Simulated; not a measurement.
**CH₂Li₂: single-point calculation**

System: CH₂Li₂.
Method: RKS r2SCAN-D4/def2-TZVPP.

The geometry comes from this level: PBE0-D4/def2-TZVP.

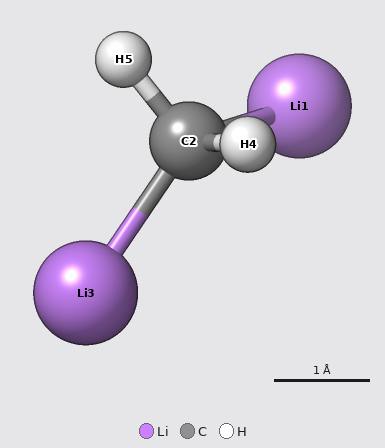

Fig. 1: The structure (ball-and-stick view, seen at a tilt; atoms are numbered from 1 in the order of the input). Sticks mark near contacts.

Input file:
```yaml
crystal:
  periodic: [false, false, false]
  atoms:
    - {symbol: Li, position_ang: [-0.097135, -1.369530, 1.289746]}
    - {symbol: C, position_ang: [-0.006953, 0.035236, -0.029550]}
    - {symbol: Li, position_ang: [-1.579116, 1.096664, -0.397348]}
    - {symbol: H, position_ang: [0.793998, 0.734330, 0.273665]}
    - {symbol: H, position_ang: [0.310733, -0.418127, -0.986490]}
basis:
  gaussian: {orbitals: def2-TZVPP}
hamiltonian: {xc: r2scan, dispersion: d4}
```

Launch command:
```bash
dft run in.yaml --threads 2 --pin off --events-out ev --progress --plain --max-ram 4352MiB
```

Output:
```
Functional definition: r2SCAN
  name "r2SCAN"
  cite "Furness, Kaplan, Ning, Perdew & Sun, J. Phys. Chem. Lett. 11, 8208 (2020) doi:10.1021/acs.jpclett.0c02405"
  cite "Furness, Kaplan, Ning, Perdew & Sun, J. Phys. Chem. Lett. 11, 9248 (2020) doi:10.1021/acs.jpclett.0c03077"
  parent r2scan
  parameter k0 = 0.174
  parameter k1 = 0.065
  parameter a1 = 4.9479
  exchange = r2scan_x(k0 = k0, k1 = k1, a1 = a1)
  correlation = r2scan_c
588 factors; their error is unknown
mean field evaluation 1: about -1459.2439 eV, gradient 8.0e1 eV
mean field evaluation 2: about -1382.4014 eV, gradient 1.1e2 eV
mean field evaluation 4: about -1476.0868 eV, gradient 5.4e0 eV
mean field evaluation 8: about -1476.2419 eV, gradient 8.8e-2 eV
mean field evaluation 16: about -1476.2405 eV, gradient 1.4e-5 eV
mean field -1476.24047426 eV, -54.2508367973 hartree, gradient 1.4e-5 eV, S^2 0.000000; 0 other end points of the search recorded, 0 dependent functions left out
reference -1476.24049239 eV, -54.2508374634 hartree; 7, 7 occupied and 90, 90 virtual orbitals, 588 factors
Total energy: -1476.25197299 eV, -54.2512593679 hartree
```

Key numbers:

```json
{"quantity": "outcome", "value": "converged"}
{"quantity": "total energy", "value": "−1476.2520 eV"}
{"quantity": "mean-field energy", "value": "−1476.2405 eV"}
{"quantity": "dispersion energy", "value": "−0.0115 eV"}
{"quantity": "SCF solution under orbital rotations", "value": "stable"}
{"quantity": "hardware", "value": "2 threads of AMD EPYC, 23 GiB of memory available, shared host"}
{"quantity": "wall time", "value": "0.55 s (CPU time 0.95 s)"}
{"quantity": "peak memory", "value": "0.13 GiB"}
```
